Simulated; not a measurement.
# BaZrS₃: simulated valence spectra at two photon energies

BaZrS₃ in the orthorhombic space group Pnma, with a = 7.134 Å, b = 10.042 Å and c = 7.064 Å. Calculated with the LDA functional (a plane-wave cutoff of 990 eV and 4 × 2 × 4 k-points); the density of states was taken on 6 × 4 × 6 k-points. Each shell's density of states is weighted with its atomic cross section and broadened (Gaussian of 0.6 eV, Lorentzian of 0.05 eV growing by 0.03 eV per eV of depth).

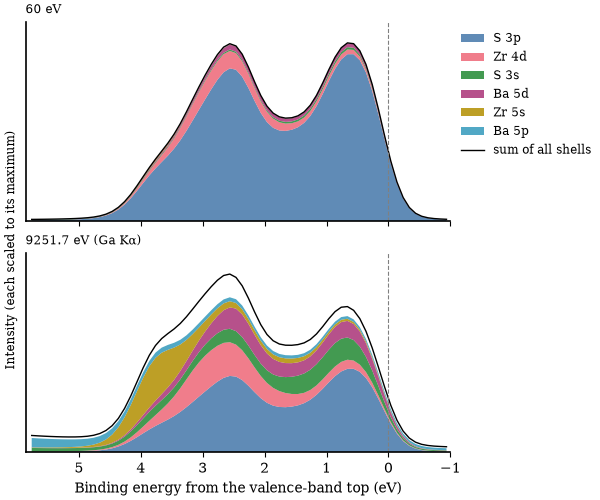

At 60 eV the plotted intensity is mainly S 3p (88 %). At 9251.7 eV the plotted intensity is a mix of S 3p (41 %), Zr 4d (13 %) and S 3s (11 %). The share of S 3s grows the most on going to the higher photon energy. Between 60 and 9251.7 eV the cross section per electron falls by a factor of 360000 for S 3p and of 94000 for Zr 4d. Other strong lines lie outside the plot: S 3s at 10.9 eV (with 60 eV photons), Ba 5p at 11.9 eV (with 9251.7 eV photons) and Zr 4p at 26.8 eV. Spin–orbit coupling, left out here, splits the Ba 5p line. With the lifetime broadening chosen here, their tails reach into the plot and count in the shares.

Measured spectra hold satellites and a background too, and their peaks are shifted by self-energy effects. Spin–orbit coupling is left out; it splits the Ba 5p level in two, over 1 eV apart.

Cost of the run (SCF, bands and DOS, LDA, BaZrS3, 20 atoms, k-mesh 4×2×4, cutoff 990 eV, dense mesh 6×4×6): 11 min of wall time on 4 threads of Arm Neoverse V2, shared host.
